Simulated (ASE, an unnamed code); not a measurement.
# Settings and their price: Sc2BC2(110) slab (80 atoms)

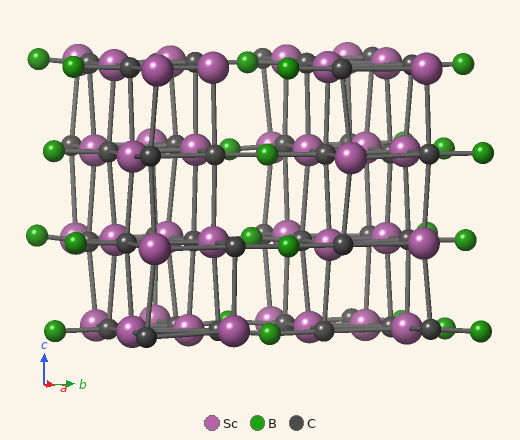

The cell (scandium purple, boron green, carbon dark grey). Some periodic images of atoms are drawn too.

The cell holds 80 atoms: 32 Sc, 16 B and 32 C. Cell: a = 9.407 Å, b = 10.674 Å, c = 19.055 Å, α = 90.0°, β = 90.0°, γ = 90.0°. It derives from Sc2BC2 (I4/mmm, COD entry). I4/mmm (COD entry) Sc2BC2 (cell 3.326, 3.326, 10.67, 90, 90, 90), (110) slab of 4 repeat layers, 2 x 1 surface cells, 12 Å of vacuum; atoms within 2.82 Å of the bottom held; every coordinate displaced by a Gaussian of 0.05 Å. Vacuum lies along c.

Geometry: as built.

Reference run: Kohn-Sham DFT, PBE, PAW (set soft_2), plane waves (unnamed code), cutoff 420 eV, k-mesh 2×1×1, gaussian smearing of 0.05 eV.

```
r.m.s. force component                           : 1.179 eV/Å
spacing of highest filled and lowest empty level : 0.0017 eV
SCF cycles                                       : 13
time                                             : 88 s on 4 threads of Arm Neoverse V2, shared host
```

**Question.** The same geometry is run again with each of these changes. How far do the results move, and how long does each run take?
- support functions medium
- support functions low
- support functions medium, spacing 0.411 Å (grid laid 0.397 Å)
- support functions medium, spacing 0.343 Å (grid laid 0.318 Å)
- support functions medium, spacing 0.297 Å (grid laid 0.297 Å)
- support functions medium, spacing 0.263 Å (grid laid 0.261 Å)

Each row is set against the plane-wave reference (Kohn-Sham DFT, PBE, PAW (set soft_2), plane waves; r.m.s. force component 1.18 eV/Å). Energies are set beside the reference only for runs with its functional, potentials and electron count. Times are for 4 threads of Arm Neoverse V2, shared host. The reference's time includes the DOS and grids, which some other runs skip.

```tsv
run	Δ force, r.m.s. (meV/Å)	share of r.m.s. force (%)	Δ energy (meV/atom)	cycles	time	host memory (GiB)
reference	-	-	-	13	88 s	6.6
support functions medium	0.805	0.0683	-1.91	17	2.9 min	3.6
support functions low	0.875	0.0742	-1.91	16	2.6 min	3.5
support functions medium, spacing 0.411 Å (grid laid 0.397 Å)	378	32.1	89.2	17	2 min	2.3
support functions medium, spacing 0.343 Å (grid laid 0.318 Å)	63.3	5.37	-12.6	17	2.1 min	2.5
support functions medium, spacing 0.297 Å (grid laid 0.297 Å)	21.2	1.80	-4.41	17	2.3 min	2.8
support functions medium, spacing 0.263 Å (grid laid 0.261 Å)	2.80	0.237	-1.94	17	2.8 min	3.4
```

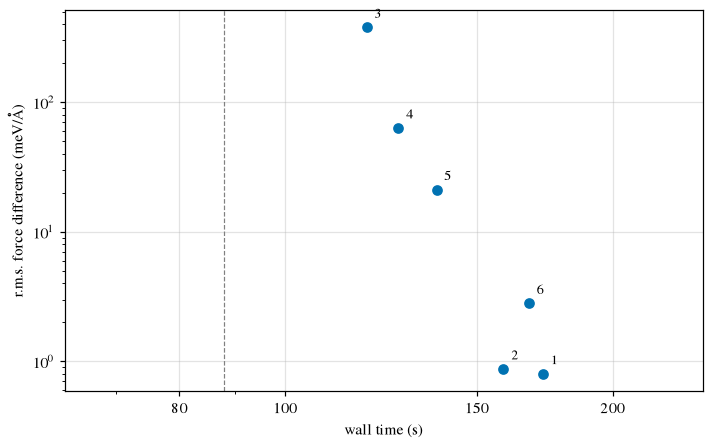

Force difference from the reference against wall time; the dashed line marks the reference's time. Points: 1 support functions medium; 2 support functions low; 3 support functions medium, spacing 0.411 Å (grid laid 0.397 Å); 4 support functions medium, spacing 0.343 Å (grid laid 0.318 Å); 5 support functions medium, spacing 0.297 Å (grid laid 0.297 Å); 6 support functions medium, spacing 0.263 Å (grid laid 0.261 Å).

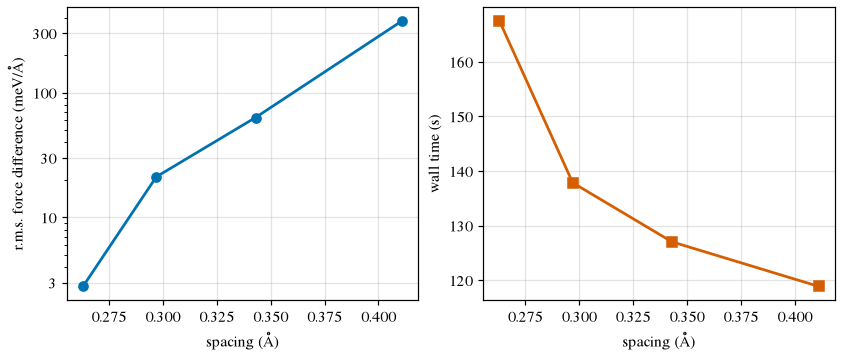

Force difference and time against the spacing.

Among numerical settings the force difference runs from 0.81 meV/Å (support functions medium) to 378 meV/Å (support functions medium, spacing 0.411 Å (grid laid 0.397 Å)). At 80 atoms the fastest of the runs at a preset level, support functions low, takes roughly 1.8 times the time of plane waves (whose run also made extra analyses, so the like-for-like ratio is larger), in 16 SCF cycles against 13. Differences between support functions and plane waves include what basis error the plane-wave run still has. As the typed spacing goes from 0.263 to 0.411 Å, the force difference goes from 2.8 to 378 meV/Å, and the time from 2.8 min to 2 min. 

[Logs are printed without paths, hosts, clocks, repeated set-up lines and the standing remarks that a program may print on its own settings, such as how far it seeks lower states.]

[Hosts, paths, dates, database ids (printed as entryN), source tags and the programs' standing remarks are cut or masked in the printed files.]
